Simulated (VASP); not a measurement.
# CdCl₂: electron bands under strain

CdCl₂ in the tetragonal space group P4̄m2, with a = 4.077 Å and c = 5.347 Å. Computed with PBEsol in VASP (8 × 8 × 6 k-points). Changes of the cell edges count from the unstrained cell. Each panel has its zero at its own valence-band top.

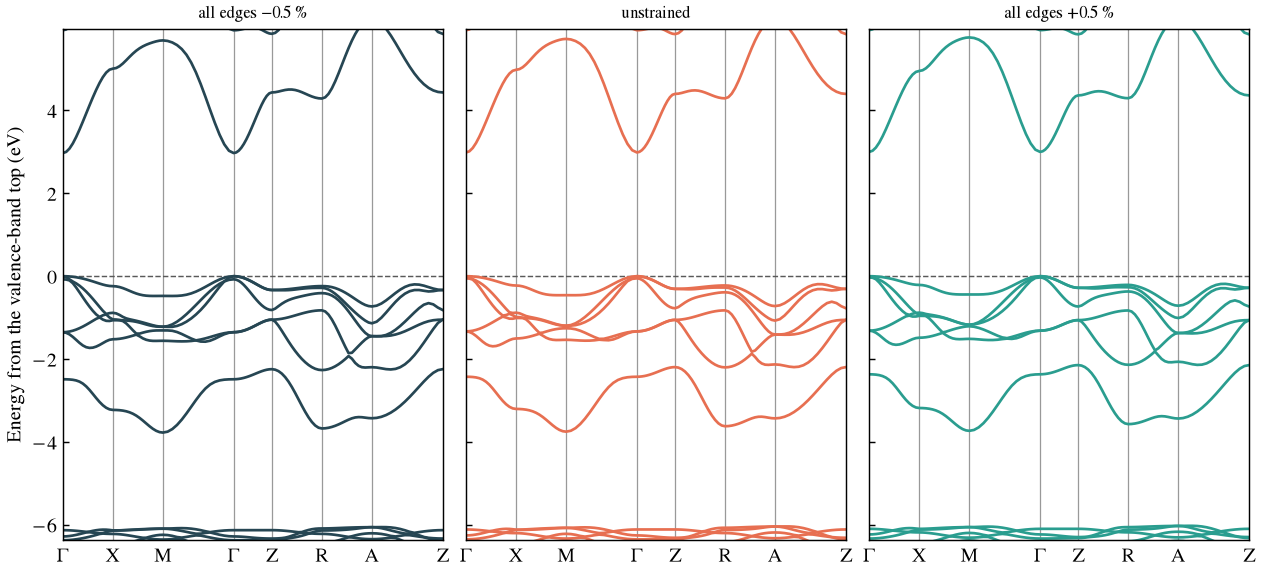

| cell | gap on the path (eV) | smallest vertical gap (eV) | valence top | conduction bottom |
| --- | --- | --- | --- | --- |
| all edges −0.5 % | 2.97 | 2.97 | Γ | Γ |
| unstrained | 2.99 | 2.99 | Γ | Γ |
| all edges +0.5 % | 3.00 | 3.00 | Γ | Γ |

The gap on this path is largest at all edges +0.5 %, 3.00 eV, and smallest at all edges −0.5 %, 2.97 eV. Gaps from PBEsol tend to fall short of measured ones, often by a third or more. The run leaves out spin–orbit coupling, which splits some of these bands by up to a few tenths of an eV. This is not the usual form of CdCl₂, which has the space group R3̄m.

What the underlying runs cost (VASP, SCF and bands, PBEsol, CdCl2, 3 atoms, k-mesh 8×8×6, cutoff 400 eV): 3 runs, 29 to 30 s each, on 4 MPI ranks of Intel Xeon Platinum 8488C (Sapphire Rapids), shared host.
